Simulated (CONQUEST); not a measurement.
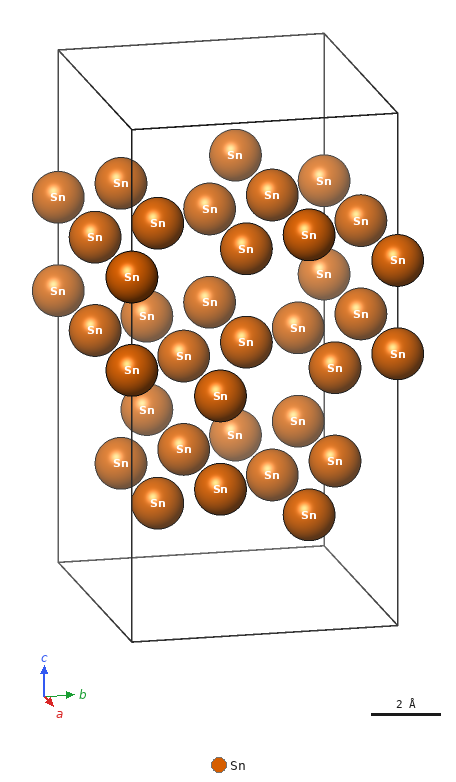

*The structure (spheres-only view of the 2 × 1 repeat of the cell, with the vacuum cut short, seen slightly off an axis). An atom can appear more than once, as a periodic image.*

## Density-of-states run, with input and output: Sn

The run: density-of-states run of Sn (slab, 12 atoms in the cell). Method and program: Kohn-Sham DFT of a periodic cell, revPBE with D2, PseudoDojo NC PBE, no spin polarisation (CONQUEST 1.3).

The structure derives from an entry of the Crystallography Open Database. It belongs to a series of runs on one base structure; here: the (1 1 1) slab of Sn, cut from the database cell, not relaxed.

### Input
```
IO.Title Sn
IO.Coordinates coords.dat
IO.FractionalAtomicCoords F
IO.Iprint 2
IO.Iprint_init 1
General.NumberOfSpecies 1
General.PseudopotentialType hamann
General.FunctionalType 102
General.DifferentFunctional T
General.DFT_D2 T
AtomMove.TypeOfRun static
AtomMove.FullStress T
Grid.GridCutoff 80
DM.SolutionMethod diagon
Diag.MPMesh T
Diag.GammaCentred T
Diag.MPMeshX 4
Diag.MPMeshY 2
Diag.MPMeshZ 1
Diag.kT 0.00099223
minE.SCTolerance 1e-6
SC.MaxIters 100
IO.AtomChargeOutput T
SC.KerkerPreCondition T
SC.KerkerFactor 0.3
SC.LinearMixingFactor 0.3
IO.writeDOS T
IO.write_proj_DOS T
%block ChemicalSpeciesLabel
1 118.710 Sn
%endblock
```

Hardware: 1 thread of INTEL XEON PLATINUM @ 2.30GHz (Emerald Rapids), 24 GiB of memory available, shared host.

Launch command:
```bash
Conquest, then PostProcessCQ with the Process lines added to Conquest_input
```

### What the program printed
```
Simulation cell dimensions:     8.6738 a0 x    15.0234 a0 x    44.2807 a0

      Atomic coordinates (a0)
         Atom         X         Y         Z  Species
            1    0.0000   10.0156   30.1077        1
            2    4.3369    2.5039   30.1077        1
            3    0.0000    0.0000   28.3372        1
            4    4.3369    7.5117   28.3372        1
            5    0.0000    0.0000   23.0256        1
            6    4.3369    7.5117   23.0256        1
            7    0.0000    5.0078   21.2551        1
            8    4.3369   12.5195   21.2551        1
            9    0.0000    5.0078   15.9435        1
           10    4.3369   12.5195   15.9435        1
           11    0.0000   10.0156   14.1729        1
           12    4.3369    2.5039   14.1729        1

         Monkhorst-Pack mesh:   4 x   2 x   1 gamma-centred
        This calculation includes non-local pseudopotentials,
         with a maximum core radius of      7.58370955

    Job title: Sn
    Job to be run: static calculation

    Ground state search:
      Support functions represented with PAO basis
      1:1 PAO to SF mapping
      Non-spin-polarised electrons
      Solving for the K matrix using diagonalisation
      Using Fermi-Dirac smearing

    Integration grid size:     36 x   64 x  180

    Integration grid spacing:  0.241 a0 x 0.235 a0 x 0.246 a0

    Number of species:  1
    --------------------------------------------------------
    |   #  mass (au)  Charge (e)  SF Rad (a0)  NSF  Label  |
    --------------------------------------------------------
    |   1    118.710      14.000        7.872    9  Sn     |
    --------------------------------------------------------
          SCF tolerance:                 0.00000100
          SCF iterations:               100

    The functional used will be GGA revPBE98

           radial cut-off to be used is taken to be max PAO cut-off radius for this species:    7.583710

           greatest ang. mom. for making density from PAOs:  2
    Minimum blocs/proc is     6480. Maximum blocs/proc is     6480
    set_atom_dens: In set_atomic_density, electrons :     168.000000000000
 matrix_size & matrix_size_padH =          108         108

    Screened ion int: energy:    -706.650227118002 Ha

    new_SC_potl: Starting.  Tolerance:  0.10000E-05

    PulayMixSC: Starting Pulay mixing, A_up =  0.300 A_dn =  0.300
    PulayMixSC: Spin non-polarised calculation.
    PulayMixSC: with Kerker preconditioning, q0 =  0.300
          Harris-Foulkes Energy            :      -945.780247767078436 Ha
          GroundState Energy (E-(1/2)TS)   :      -945.780623264146243 Ha
          Free Energy (E-TS)               :      -945.780998761213937 Ha
          DFT Total Energy                 :      -945.742343600782760 Ha
          Total number of electrons        :       167.999999999994913
    PulayMixSC: Pulay iteration     1 residual:              0.42163E-03
          Harris-Foulkes Energy            :      -945.778108129877410 Ha
          GroundState Energy (E-(1/2)TS)   :      -945.778503869322208 Ha
          Free Energy (E-TS)               :      -945.778899608767006 Ha
          DFT Total Energy                 :      -945.745914718099243 Ha
          Total number of electrons        :       168.000071457661335
    PulayMixSC: Pulay iteration     2 residual:              0.36182E-03
          Harris-Foulkes Energy            :      -945.768568385294884 Ha
          GroundState Energy (E-(1/2)TS)   :      -945.769068456307991 Ha
          Free Energy (E-TS)               :      -945.769568527321098 Ha
          DFT Total Energy                 :      -945.763339487422513 Ha
          Total number of electrons        :       168.000371354153998
    PulayMixSC: Pulay iteration     3 residual:              0.12374E-03
          Harris-Foulkes Energy            :      -945.767800051217819 Ha
          GroundState Energy (E-(1/2)TS)   :      -945.768291025128292 Ha
          Free Energy (E-TS)               :      -945.768781999038765 Ha
          DFT Total Energy                 :      -945.764107050706116 Ha
          Total number of electrons        :       168.000268923404946
    PulayMixSC: Pulay iteration     4 residual:              0.88423E-04
          Harris-Foulkes Energy            :      -945.766624589117555 Ha
          GroundState Energy (E-(1/2)TS)   :      -945.767078850652524 Ha
          Free Energy (E-TS)               :      -945.767533112187380 Ha
          DFT Total Energy                 :      -945.765574305371274 Ha
          Total number of electrons        :       168.000158131853141
    PulayMixSC: Pulay iteration     5 residual:              0.48551E-04
          Harris-Foulkes Energy            :      -945.766272635806104 Ha
          GroundState Energy (E-(1/2)TS)   :      -945.766727440481986 Ha
          Free Energy (E-TS)               :      -945.767182245157983 Ha
          DFT Total Energy                 :      -945.765604236740728 Ha
          Total number of electrons        :       168.000300494849029
    PulayMixSC: Pulay iteration     6 residual:              0.25406E-04
          Harris-Foulkes Energy            :      -945.766261210597349 Ha
          GroundState Energy (E-(1/2)TS)   :      -945.766712026581899 Ha
          Free Energy (E-TS)               :      -945.767162842566449 Ha
          DFT Total Energy                 :      -945.765681653518527 Ha
          Total number of electrons        :       168.000275131550467
    PulayMixSC: Pulay iteration     7 residual:              0.22285E-04
          Harris-Foulkes Energy            :      -945.766226794631166 Ha
          GroundState Energy (E-(1/2)TS)   :      -945.766669112349746 Ha
          Free Energy (E-TS)               :      -945.767111430068212 Ha
          DFT Total Energy                 :      -945.765812580786246 Ha
          Total number of electrons        :       168.000190448193820
    PulayMixSC: Pulay iteration     8 residual:              0.13118E-04
          Harris-Foulkes Energy            :      -945.766241104751316 Ha
          GroundState Energy (E-(1/2)TS)   :      -945.766682727886746 Ha
          Free Energy (E-TS)               :      -945.767124351022289 Ha
          DFT Total Energy                 :      -945.765824694419393 Ha
          Total number of electrons        :       168.000199291124687
    PulayMixSC: Pulay iteration     9 residual:              0.12403E-04
          Harris-Foulkes Energy            :      -945.766303999649381 Ha
          GroundState Energy (E-(1/2)TS)   :      -945.766739108108140 Ha
          Free Energy (E-TS)               :      -945.767174216567014 Ha
          DFT Total Energy                 :      -945.765938058490292 Ha
          Total number of electrons        :       168.000248899814579
    PulayMixSC: Pulay iteration    10 residual:              0.10189E-04
          Harris-Foulkes Energy            :      -945.766321739242926 Ha
          GroundState Energy (E-(1/2)TS)   :      -945.766754770118268 Ha
          Free Energy (E-TS)               :      -945.767187800993611 Ha
          DFT Total Energy                 :      -945.765974419478880 Ha
          Total number of electrons        :       168.000248247099165
[... 71 further cycles ...]
    PulayMixSC: Pulay iteration    82 residual:              0.12026E-05
          Harris-Foulkes Energy            :      -945.766392162755551 Ha
          GroundState Energy (E-(1/2)TS)   :      -945.766785004548296 Ha
          Free Energy (E-TS)               :      -945.767177846341042 Ha
          DFT Total Energy                 :      -945.766373056519342 Ha
          Total number of electrons        :       168.000227193735867
    PulayMixSC: Pulay iteration    83 residual:              0.11643E-05
          Harris-Foulkes Energy            :      -945.766392264062233 Ha
          GroundState Energy (E-(1/2)TS)   :      -945.766785063703537 Ha
          Free Energy (E-TS)               :      -945.767177863344727 Ha
          DFT Total Energy                 :      -945.766373528164422 Ha
          Total number of electrons        :       168.000227851622924
    PulayMixSC: Pulay iteration    84 residual:              0.11486E-05
          Harris-Foulkes Energy            :      -945.766391552194818 Ha
          GroundState Energy (E-(1/2)TS)   :      -945.766784280564138 Ha
          Free Energy (E-TS)               :      -945.767177008933459 Ha
          DFT Total Energy                 :      -945.766373283968846 Ha
          Total number of electrons        :       168.000235001090516
    PulayMixSC: Pulay iteration    85 residual:              0.11224E-05
          Harris-Foulkes Energy            :      -945.766391708276274 Ha
          GroundState Energy (E-(1/2)TS)   :      -945.766784334304248 Ha
          Free Energy (E-TS)               :      -945.767176960332336 Ha
          DFT Total Energy                 :      -945.766373859444229 Ha
          Total number of electrons        :       168.000233494826517
    PulayMixSC: Pulay iteration    86 residual:              0.11020E-05
          Harris-Foulkes Energy            :      -945.766391565382037 Ha
          GroundState Energy (E-(1/2)TS)   :      -945.766783994404591 Ha
          Free Energy (E-TS)               :      -945.767176423427145 Ha
          DFT Total Energy                 :      -945.766374517526174 Ha
          Total number of electrons        :       168.000227807708143
    PulayMixSC: Pulay iteration    87 residual:              0.10740E-05
          Harris-Foulkes Energy            :      -945.766391359225281 Ha
          GroundState Energy (E-(1/2)TS)   :      -945.766783682099003 Ha
          Free Energy (E-TS)               :      -945.767176004972612 Ha
          DFT Total Energy                 :      -945.766374764930674 Ha
          Total number of electrons        :       168.000228502240105
    PulayMixSC: Pulay iteration    88 residual:              0.10587E-05
          Harris-Foulkes Energy            :      -945.766390754222584 Ha
          GroundState Energy (E-(1/2)TS)   :      -945.766782741327916 Ha
          Free Energy (E-TS)               :      -945.767174728433247 Ha
          DFT Total Energy                 :      -945.766375562807298 Ha
          Total number of electrons        :       168.000237043453836
    PulayMixSC: Pulay iteration    89 residual:              0.10138E-05
          Harris-Foulkes Energy            :      -945.766390714059639 Ha
          GroundState Energy (E-(1/2)TS)   :      -945.766782606596053 Ha
          Free Energy (E-TS)               :      -945.767174499132352 Ha
          DFT Total Energy                 :      -945.766375940640955 Ha
          Total number of electrons        :       168.000234023903857
    PulayMixSC: Pulay iteration    90 residual:              0.10023E-05
          Harris-Foulkes Energy            :      -945.766390626501789 Ha
          GroundState Energy (E-(1/2)TS)   :      -945.766782409386224 Ha
          Free Energy (E-TS)               :      -945.767174192270545 Ha
          DFT Total Energy                 :      -945.766376477705307 Ha
          Total number of electrons        :       168.000227232064645
    PulayMixSC: Pulay iteration    91 residual:              0.98647E-06
    PulayMixSC: Reached SCF tolerance of  0.98647E-06 after     91 iterations
      | Number of electrons      =       168.000227
      |* band energy as 2Tr[K.H] =      -129.310379944451370 Ha
      |  screened ion-ion energy =      -706.650227118002022 Ha
      |  Ha correction           =         4.591953917444926 Ha
      |  XC correction           =      -114.198917115753090 Ha
      | GS Energy as E-(1/2)TS   =      -945.766782409386224 Ha
      | Free Energy as E-TS      =      -945.767174192270545 Ha
      |* Harris-Foulkes energy   =      -945.766390626501789 Ha
      |* DFT total energy        =      -945.766376477705307 Ha
      |  estimated accuracy      =        -0.000014148796481 Ha
    get_E_and_F: Change in energy during last step of electronic optimisation:  0.87558E-07

    BIBLIOGRAPHY: Please consider citing the following references in the conquest.bib file

    CONQUEST:         Bowler2002pt, Miyazaki2004, Nakata2020
    Basis:            Bowler2019
    DM:               Bowler:2006xr
    Pseudopotentials: Hamann2013, Bowler2019
    XC functional:    Zhang1998

    Warnings written to file Conquest_warnings; please check
```

### File coords.dat
```
    8.6737891266     0.0000000000     0.0000000000
    0.0000000000    15.0234434613     0.0000000000
    0.0000000000     0.0000000000    44.2806599929
12
  0.0000000000  10.0156289792  30.1077140787 1 T T T
  4.3368945633   2.5039072486  30.1077140787 1 T T T
  0.0000000000   0.0000000000  28.3371842581 1 T T T
  4.3368945633   7.5117217306  28.3371842581 1 T T T
  0.0000000000   0.0000000000  23.0255948846 1 T T T
  4.3368945633   7.5117217306  23.0255948846 1 T T T
  0.0000000000   5.0078144821  21.2550651083 1 T T T
  4.3368945633  12.5195362127  21.2550651083 1 T T T
  0.0000000000   5.0078144821  15.9434757349 1 T T T
  4.3368945633  12.5195362127  15.9434757349 1 T T T
  0.0000000000  10.0156289792  14.1729459142 1 T T T
  4.3368945633   2.5039072486  14.1729459142 1 T T T
```

### File PostProcessCQ.log
```
CONQUEST charge density conversion and STM image simulation

D. R. Bowler (UCL) and A. Nakata (NIMS)

  Creating projected density of states (pDOS); also generating DOS

  Calculating density of states (DOS)
    Reading k-points from eigenvalues file, not setting from input file
    Fermi level:     -0.15748 Ha   (=    -4.285 eV)
  Reading bands between   -0.100E+13Ha and    0.100E+13Ha
  Bands     1 to   108 were written out by CONQUEST
  DOS lower limit set by user:     -0.60750 Ha
  DOS upper limit set by user:      0.19250 Ha
  Sigma set by user:     0.003000 Ha
  Dividing DOS into   401 bins of width     0.002060 Ha
 iDOS_low is    60.000000000000000
  DOS between      -0.620 Ha and Ef integrates to       48.000 electrons
  DOS between      -0.620 Ha and       0.205 Ha integrates to       96.000 electrons

  Calculating projected density of states (DOS)
    Resolving in l
    Producing pDOS for all atoms in cell
  Opening block file: hilbert_make_blk.dat
  Original run on        1 processors
  Results of integrating pDOS between      -0.620 and       0.205 Ha (electrons per atom).
       Atom       Total        l=0        l=1        l=2
          1       3.934      1.699      2.225      0.010
          2       3.934      1.699      2.225      0.010
          3       4.070      1.592      2.467      0.011
          4       4.070      1.592      2.467      0.011
          5       3.996      1.593      2.391      0.012
          6       3.996      1.593      2.391      0.012
          7       3.996      1.593      2.391      0.012
          8       3.996      1.593      2.391      0.012
          9       4.070      1.592      2.467      0.011
         10       4.070      1.592      2.467      0.011
         11       3.934      1.699      2.225      0.010
         12       3.934      1.699      2.225      0.010
  Integrated pDOS:      48.000 electrons
```

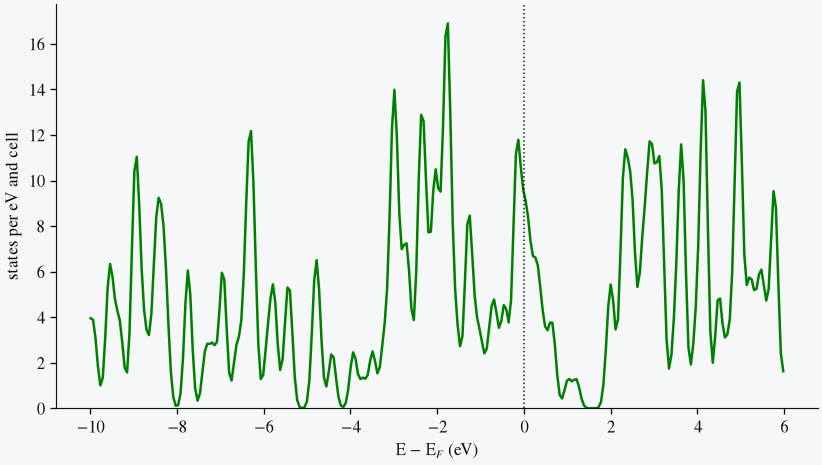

*Density of states from the levels on the mesh of the run, whose fine structure reflects that mesh, with energies from the Fermi level of the run.*

At the top of the window the curve may fall because the computed bands end.

### Key numbers

- outcome: converged
- electrons treated: 168
- free energy: −25735.6359 eV
- Fermi energy: −4.285 eV
- gap on the k-point mesh: 0.08 eV
- wall time: 95 s
- peak memory: 0.61 GiB

### Notes

Further notes kept with the run: read_and_write: Functional in input file differs to pseudopotential but proceeding: 102 101. Points of doubt noted for this run: potential of other functional; small atomic basis.
